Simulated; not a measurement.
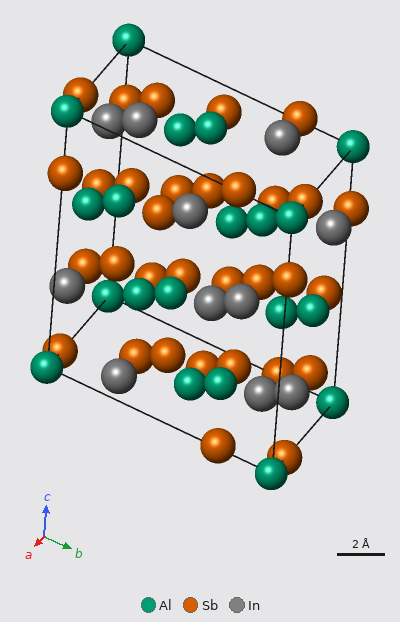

The input geometry (spheres-only view of the cell of the calculation, seen slightly off an axis).

## Geometry relaxation of Al₈In₇Sb₁₇ (charge +1) (part 1 of 3)

The run: geometry relaxation of Al₈In₇Sb₁₇ (defect cell, 32 atoms in the cell, total charge +1). Method and program: DFT PBE, scalar-relativistic, plane waves, PAW, spin-polarised.

The structure derives from a Materials Project entry. It belongs to a series of runs on one base structure; here: Sb on a In site (c), charge +1, atoms relaxed at the host's cell.

**What the program printed**
```
Engine: dft, aarch64-unknown-linux-gnu
Pseudopotentials: kind: paw
Pseudopotential: Al, paw, valence charge 3, recommended cutoff 420 eV (normal), Al.paw
Pseudopotential: Sb, paw, valence charge 15, recommended cutoff 420 eV (normal), Sb.paw
Pseudopotential: In, paw, valence charge 13, recommended cutoff 420 eV (normal), In.paw
Functional definition: PBE
  parameter kappa = 0.804
  parameter beta = 0.06672455060314922
  exchange = pbe_x(kappa = kappa, mu = beta*pi^2/3)
  correlation = pbe_c(beta = beta)
Crystal: 32 atoms, lattice volume = 1059.593 Å³
Basis set: ecut = 420 eV, 20833 PW (Γ), exchange–correlation on 150×150×150 points (8 copies of the dense FFT grid, shifted against one another)
Bands: 222, of which v1, the nominal top of the filled ones, is band 185 counted from 1 (184 counted from 0)
Symmetry: 8 space group operations
Space group: I-42m (ITA 121), of the structure as read, at distance tolerance 1.0e-4 Å
Magnetic group: BNS 121.327 (UNI 987), of the structure as read, at distance tolerance 1.0e-4 Å
k-points: 1
Non-local potential: Al, projectors of the file, l = 0: 2, l = 1: 2, l = 2: 1
Non-local potential: Sb, projectors of the file, l = 0: 2, l = 1: 2, l = 2: 2, l = 3: 2
Non-local potential: In, projectors of the file, l = 0: 2, l = 1: 2, l = 2: 2, l = 3: 2
PAW form: soft (Blöchl's): semilocal exchange-correlation on the pseudo side does not see the compensation charge
PAW one-centre angular grid: Al, 110 points (default); XC on 64 Gauss nodes
PAW one-centre angular grid: Sb, 590 points (default); XC on 64 Gauss nodes
PAW one-centre angular grid: In, 590 points (default); XC on 64 Gauss nodes
Initial density: superposition of atomic densities (chi_scale 0.1, normalization cell)
Starting moments: Σ|m| = 1 μB on 5 of 32 sites
Initial wavefunctions: pseudopotential atomic-orbital guess
Functional: x = pbe(κ = 0.804, μ = 0.2195149727645171), c = pbe(β = 0.06672455060314922)
iter 1 solved again at ethr=3.05e-3 eV; its pass at ethr=3.10e-3 eV (dr2=1.13e1 eV) is discarded
SCF iter   1: F=—  HF=-153730.146791 eV  |F-HF|=—  |Δ(HF+E_count)|=         —  Δρ=1.43e-2 (↑1.34e-2 ↓1.43e-2)  dr2=1.12e1  dr2_m=1.50e-1  M=0.621 μB ∫|m|=0.646 μB  β_m=0.30  ethr=3.05e-3  ⟨swp⟩=2.0  Hψ=2244  notcnv=0
preconditioner: auto → Resta (q_TF=auto, 2.288 Å⁻¹)  ε∞=3.3  [insulator: Δε(μ)=0.025 eV  Ē_g=10.665 eV  σ=0.020 eV  W_gap=0.62  n_scr=200 (ndim 8)  ℏωp=16.1 eV  f_vac=0.002  D(μ)=38.29/eV (n_scr^D=320)  ε∞_Penn≈3.3]
spin=Collinear: Resta preconditioning applied to the charge; magnetization (m = ρ↑ − ρ↓) channel mixes plain (no charge-response kernel on spin).
SCF iter   2: F=—  HF=-153728.906649 eV  |F-HF|=—  |Δ(HF+E_count)|=    1.24e0  Δρ=1.00e-2 (↑9.67e-3 ↓1.00e-2)  dr2=4.94e0  dr2_m=7.57e-2  M=0.490 μB ∫|m|=0.493 μB  β_m=0.30  ethr=3.04e-3  ⟨swp⟩=3.0  Hψ=520  notcnv=0
SCF iter   3: F=—  HF=-153728.055328 eV  |F-HF|=—  |Δ(HF+E_count)|=   8.51e-1  Δρ=4.01e-3 (↑4.00e-3 ↓4.01e-3)  dr2=6.75e-1  dr2_m=3.87e-2  M=0.494 μB ∫|m|=0.504 μB  β_m=0.30  ethr=1.34e-3  ⟨swp⟩=3.0  Hψ=548  notcnv=0  defer=62
SCF iter   4: F=—  HF=-153728.040485 eV  |F-HF|=—  |Δ(HF+E_count)|=   1.48e-2  Δρ=1.95e-3 (↑1.95e-3 ↓1.76e-3)  dr2=1.26e-1  dr2_m=1.95e-2  M=0.623 μB ∫|m|=0.633 μB  β_m=0.30  ethr=1.83e-4  ⟨swp⟩=2.0  Hψ=520  notcnv=0  defer=62
SCF iter   5: F=—  HF=-153728.054998 eV  |F-HF|=—  |Δ(HF+E_count)|=   1.45e-2  Δρ=1.18e-3 (↑1.18e-3 ↓1.14e-3)  dr2=2.02e-2  dr2_m=1.01e-2  M=0.758 μB ∫|m|=0.770 μB  β_m=0.30  ethr=3.41e-5  ⟨swp⟩=3.0  Hψ=606  notcnv=0  defer=62
SCF iter   6: F=—  HF=-153728.068905 eV  |F-HF|=—  |Δ(HF+E_count)|=   1.39e-2  Δρ=8.61e-4 (↑7.90e-4 ↓8.61e-4)  dr2=5.13e-3  dr2_m=5.45e-3  M=0.872 μB ∫|m|=0.887 μB  β_m=0.30  ethr=5.48e-6  ⟨swp⟩=2.0  Hψ=519  notcnv=0  defer=62
SCF iter   7: F=—  HF=-153728.077506 eV  |F-HF|=—  |Δ(HF+E_count)|=   8.60e-3  Δρ=5.92e-4 (↑5.56e-4 ↓5.92e-4)  dr2=1.00e-3  dr2_m=3.01e-3  M=0.944 μB ∫|m|=0.964 μB  β_m=1.00  ethr=1.39e-6  ⟨swp⟩=2.0  Hψ=584  notcnv=0  defer=62
SCF iter   8: F=—  HF=-153728.081460 eV  |F-HF|=—  |Δ(HF+E_count)|=   3.95e-3  Δρ=1.23e-4 (↑1.23e-4 ↓9.16e-5)  dr2=1.84e-4  dr2_m=7.57e-5  M=0.999 μB ∫|m|=1.039 μB  β_m=0.30  ethr=2.71e-7  ⟨swp⟩=2.0  Hψ=762  notcnv=0  defer=62
SCF iter   9: F=—  HF=-153728.081881 eV  |F-HF|=—  |Δ(HF+E_count)|=   4.21e-4  Δρ=7.25e-5 (↑6.78e-5 ↓7.25e-5)  dr2=1.97e-5  dr2_m=4.38e-5  M=0.999 μB ∫|m|=1.043 μB  β_m=0.30  ethr=4.98e-8  ⟨swp⟩=2.0  Hψ=512  notcnv=0  defer=62
Mixer restart at iter 9: flushing history
spin-set hold released at iteration 9 (site moments contracting): the magnetisation degrees of freedom join the quasi-Newton model from the next iteration; the mixer history was flushed
SCF iter  10: F=—  HF=-153728.082043 eV  |F-HF|=—  |Δ(HF+E_count)|=   1.62e-4  Δρ=5.48e-5 (↑5.13e-5 ↓5.48e-5)  dr2=7.38e-6  dr2_m=2.56e-5  M=0.999 μB ∫|m|=1.045 μB  β_m=0.65  ethr=4.23e-9  ⟨swp⟩=14.0  Hψ=2451  notcnv=0
SCF iter  11: F=—  HF=-153728.082238 eV  |F-HF|=—  |Δ(HF+E_count)|=   1.95e-4  Δρ=8.43e-6 (↑8.43e-6 ↓8.26e-6)  dr2=1.27e-6  dr2_m=5.94e-7  M=1.000 μB ∫|m|=1.053 μB  β_m=0.67  ethr=2.00e-9  ⟨swp⟩=7.0  Hψ=1766  notcnv=0
SCF iter  12: F=-153728.082241 eV  HF=-153728.082241 eV  |F-HF|=7.91e-7  |Δ(HF+E_count)|=   2.62e-6  Δρ=4.16e-6 (↑3.81e-6 ↓4.16e-6)  dr2=2.36e-7  dr2_m=1.34e-7  M=1.000 μB ∫|m|=1.054 μB  ethr=3.44e-10  ⟨swp⟩=2.0  Hψ=1237  notcnv=0
SCF 1 converged in 12 iterations: F = -153728.082241 eV  dr2 = 2.36e-7
  greatest PAW one-centre occupation: 0.996 electrons in one spin orbital (limit 2), on the Sb atom at site 8 (counted from 0), in its partial waves of l = 2
relax step   1: F+E_penalty+E_count = -153728.08224133 eV  Δ(F+E_penalty+E_count) = +0.000e0 eV  max|allowed force component| = 6.049e-2 eV/Å  Δτ_max = 0.0000 Å  (12 SCF iters, dr2 threshold 1.56e-5 eV, accepted)
Initial density: handed on by an earlier stage of this run
Starting moments: Σ|m| = 1 μB on 5 of 32 sites; this step starts from the density that it was given
Initial wavefunctions: those handed on with the density
iter 1 solved again at ethr=1.41e-6 eV; its pass at ethr=3.10e-3 eV (dr2=5.19e-3 eV) is discarded
SCF iter   1: F=—  HF=-153728.082440 eV  |F-HF|=—  |Δ(HF+E_count)|=         —  Δρ=4.73e-4 (↑4.16e-4 ↓4.73e-4)  dr2=5.48e-3  dr2_m=1.76e-4  M=1.000 μB ∫|m|=1.055 μB  β_m=0.30  ethr=1.41e-6  ⟨swp⟩=3.0  Hψ=1228  notcnv=0  defer=62
preconditioner: auto → Resta (q_TF=auto, 2.288 Å⁻¹)  ε∞=3.2  [insulator: Δε(μ)=0.515 eV  Ē_g=10.739 eV  σ=0.020 eV  W_gap=0.50  n_scr=200 (ndim 8)  ℏωp=16.1 eV  f_vac=0.066  D(μ)=56.45/eV (n_scr^D=554)  ε∞_Penn≈3.2]
spin=Collinear: Resta preconditioning applied to the charge; magnetization (m = ρ↑ − ρ↓) channel mixes plain (no charge-response kernel on spin).
SCF iter   2: F=—  HF=-153728.081931 eV  |F-HF|=—  |Δ(HF+E_count)|=   5.09e-4  Δρ=3.30e-4 (↑2.93e-4 ↓3.30e-4)  dr2=2.66e-3  dr2_m=9.01e-5  M=1.000 μB ∫|m|=1.056 μB  β_m=0.64  ethr=1.41e-6  ⟨swp⟩=1.0  Hψ=382  notcnv=0  defer=62
SCF iter   3: F=—  HF=-153728.081766 eV  |F-HF|=—  |Δ(HF+E_count)|=   1.66e-4  Δρ=4.21e-5 (↑4.18e-5 ↓4.21e-5)  dr2=7.72e-5  dr2_m=7.59e-7  M=1.000 μB ∫|m|=1.056 μB  β_m=0.75  ethr=7.22e-7  ⟨swp⟩=3.0  Hψ=742  notcnv=0  defer=62
SCF iter   4: F=—  HF=-153728.082311 eV  |F-HF|=—  |Δ(HF+E_count)|=   5.46e-4  Δρ=9.83e-6 (↑9.54e-6 ↓9.83e-6)  dr2=8.32e-6  dr2_m=5.40e-8  M=1.000 μB ∫|m|=1.056 μB  β_m=0.74  ethr=2.09e-8  ⟨swp⟩=2.0  Hψ=510  notcnv=0  defer=62
SCF iter   5: F=—  HF=-153728.082313 eV  |F-HF|=—  |Δ(HF+E_count)|=   1.68e-6  Δρ=4.15e-6 (↑3.96e-6 ↓4.15e-6)  dr2=1.30e-6  dr2_m=1.35e-8  M=1.000 μB ∫|m|=1.056 μB  β_m=0.84  ethr=2.25e-9  ⟨swp⟩=2.0  Hψ=512  notcnv=0  defer=62
SCF iter   6: F=—  HF=-153728.082314 eV  |F-HF|=—  |Δ(HF+E_count)|=   1.02e-6  Δρ=1.56e-6 (↑1.51e-6 ↓1.56e-6)  dr2=1.47e-7  dr2_m=5.98e-10  M=1.000 μB ∫|m|=1.056 μB  β_m=0.88  ethr=3.54e-10  ⟨swp⟩=2.0  Hψ=512  notcnv=0  defer=62
SCF iter   7: F=-153728.082314 eV  HF=-153728.082314 eV  |F-HF|=1.69e-9  |Δ(HF+E_count)|=   1.75e-7  Δρ=4.40e-7 (↑4.35e-7 ↓4.40e-7)  dr2=2.18e-8  dr2_m=8.55e-12  M=1.000 μB ∫|m|=1.056 μB  ethr=2.71e-11  ⟨swp⟩=12.0  Hψ=2187  notcnv=0
SCF 2 converged in 7 iterations: F = -153728.082314 eV  dr2 = 2.18e-8
relax step   2: F+E_penalty+E_count = -153728.08231430 eV  Δ(F+E_penalty+E_count) = -7.298e-5 eV  max|allowed force component| = 6.464e-2 eV/Å  Δτ_max = 0.0194 Å  (7 SCF iters, accepted)
SCF iter   1: F=—  HF=-153728.085172 eV  |F-HF|=—  |Δ(HF+E_count)|=         —  Δρ=1.98e-4 (↑1.64e-4 ↓1.98e-4)  dr2=1.10e-3  dr2_m=3.63e-5  M=1.000 μB ∫|m|=1.056 μB  β_m=0.30  ethr=2.33e-6  ⟨swp⟩=4.0  Hψ=1112  notcnv=0  defer=62
preconditioner: auto → Resta (q_TF=auto, 2.288 Å⁻¹)  ε∞=3.2  [insulator: Δε(μ)=0.518 eV  Ē_g=10.741 eV  σ=0.020 eV  W_gap=0.50  n_scr=200 (ndim 8)  ℏωp=16.1 eV  f_vac=0.066  D(μ)=56.45/eV (n_scr^D=554)  ε∞_Penn≈3.2]
spin=Collinear: Resta preconditioning applied to the charge; magnetization (m = ρ↑ − ρ↓) channel mixes plain (no charge-response kernel on spin).
SCF iter   2: F=—  HF=-153728.085035 eV  |F-HF|=—  |Δ(HF+E_count)|=   1.36e-4  Δρ=1.36e-4 (↑1.14e-4 ↓1.36e-4)  dr2=4.87e-4  dr2_m=1.86e-5  M=1.000 μB ∫|m|=1.056 μB  β_m=0.60  ethr=2.99e-7  ⟨swp⟩=1.0  Hψ=512  notcnv=0  defer=62
SCF iter   3: F=—  HF=-153728.085008 eV  |F-HF|=—  |Δ(HF+E_count)|=   2.70e-5  Δρ=2.30e-5 (↑2.22e-5 ↓2.30e-5)  dr2=2.04e-5  dr2_m=3.77e-7  M=1.000 μB ∫|m|=1.056 μB  β_m=0.72  ethr=1.32e-7  ⟨swp⟩=2.5  Hψ=742  notcnv=0  defer=62
SCF iter   4: F=—  HF=-153728.085522 eV  |F-HF|=—  |Δ(HF+E_count)|=   5.14e-4  Δρ=4.68e-6 (↑4.23e-6 ↓4.68e-6)  dr2=1.38e-6  dr2_m=1.49e-8  M=1.000 μB ∫|m|=1.056 μB  β_m=0.75  ethr=5.52e-9  ⟨swp⟩=2.0  Hψ=510  notcnv=0  defer=62
SCF iter   5: F=—  HF=-153728.085523 eV  |F-HF|=—  |Δ(HF+E_count)|=   5.72e-7  Δρ=1.88e-6 (↑1.73e-6 ↓1.88e-6)  dr2=2.48e-7  dr2_m=2.80e-9  M=1.000 μB ∫|m|=1.056 μB  β_m=0.84  ethr=3.75e-10  ⟨swp⟩=2.0  Hψ=512  notcnv=0  defer=62
SCF iter   6: F=-153728.085523 eV  HF=-153728.085523 eV  |F-HF|=1.64e-8  |Δ(HF+E_count)|=   1.88e-7  Δρ=6.72e-7 (↑6.72e-7 ↓6.57e-7)  dr2=2.99e-8  dr2_m=8.11e-11  M=1.000 μB ∫|m|=1.056 μB  ethr=2.71e-11  ⟨swp⟩=11.0  Hψ=1790  notcnv=0
SCF 3 converged in 6 iterations: F = -153728.085523 eV  dr2 = 2.99e-8
relax step   3: F+E_penalty+E_count = -153728.08552302 eV  Δ(F+E_penalty+E_count) = -3.209e-3 eV  max|allowed force component| = 4.176e-3 eV/Å  Δτ_max = 0.0075 Å  (6 SCF iters, accepted)
```

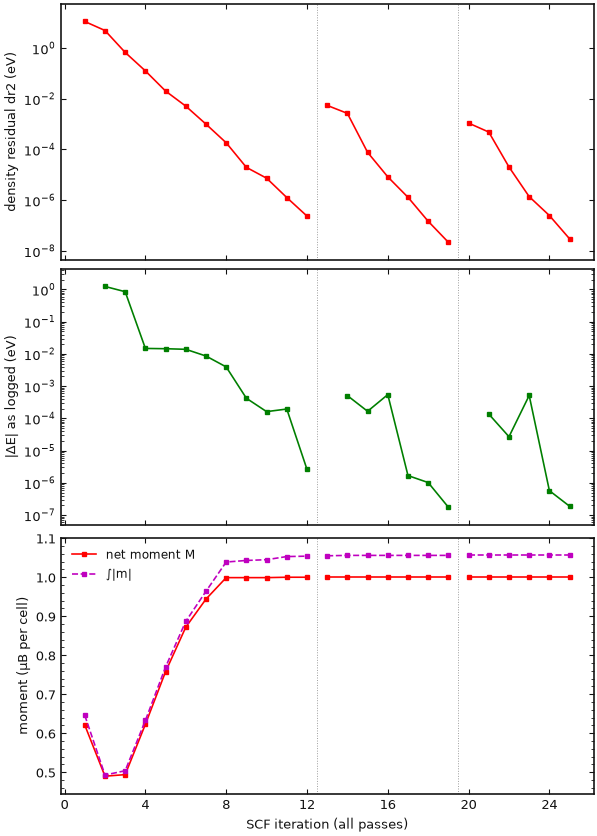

Convergence of the self-consistent field: density residual dr2, size of the energy change and magnetic moment against the SCF iteration. The dotted lines part the SCF passes of the relaxation: geometry steps, rejected trials and re-solves on a re-selected basis. The passes take 12, 7 and 6 iterations. The net moment goes from 0.6 to 1.0 μB per cell.

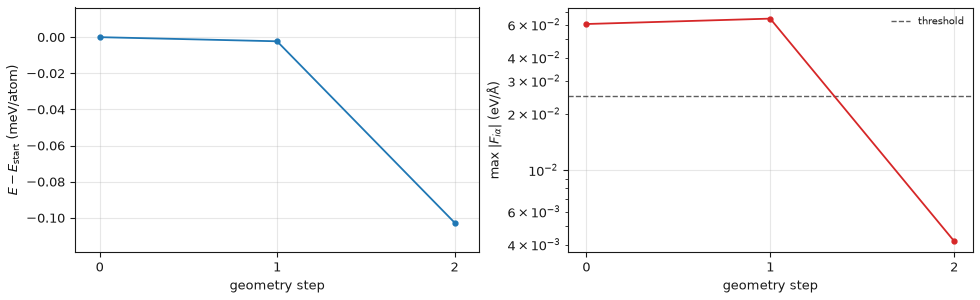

Progress of the relaxation, step by step (the first geometry is step 0 here and step 1 in the log).

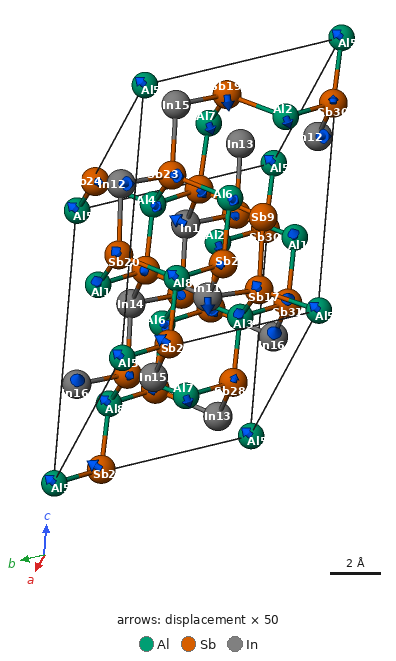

The starting structure with the displacements as blue arrows, magnified 50 times (ball-and-stick view of the cell of the calculation, seen at an oblique angle). The largest moves, 0.016 Å, are those of In10, In11, In12 and In16. By element the largest moves are In 0.016 Å, Sb 0.014 Å, Al 0.011 Å. The cell doesn't change. Distances before and after: In10–Sb18 2.845 → 2.852 Å, Sb9–Sb17 2.939 → 2.933 Å, In10–Sb25 2.872 → 2.868 Å. The energy falls by 0.1 meV per atom in 2 geometry steps. The largest force component goes from 0.06 to 0.0042 eV/Å. (Atoms are counted from 1 in the order of the input.)

```
SCF converged after 6 iterations
Magnetization: 0.9998 μB (184.9999 up, 184.0001 down)
Absolute magnetization: 1.0600 μB (∫|ρ↑−ρ↓|, with the PAW one-centre terms)
Spin contamination: 0.0005 ħ² per cell (⟨S²⟩ above its minimum at these occupations)
```

The PBE relaxation behind this (32 atoms in its input) took 33 s (wall time) on 4 threads of Arm Neoverse V2, with a peak memory of 1.7 GiB. Launch command: `dft run input.yaml --threads 4 --pin off --max-ram 10240MiB --backend cpu --events-out ev --progress --plain --runs-dir out`. The machine was shared, and the program was a development build.
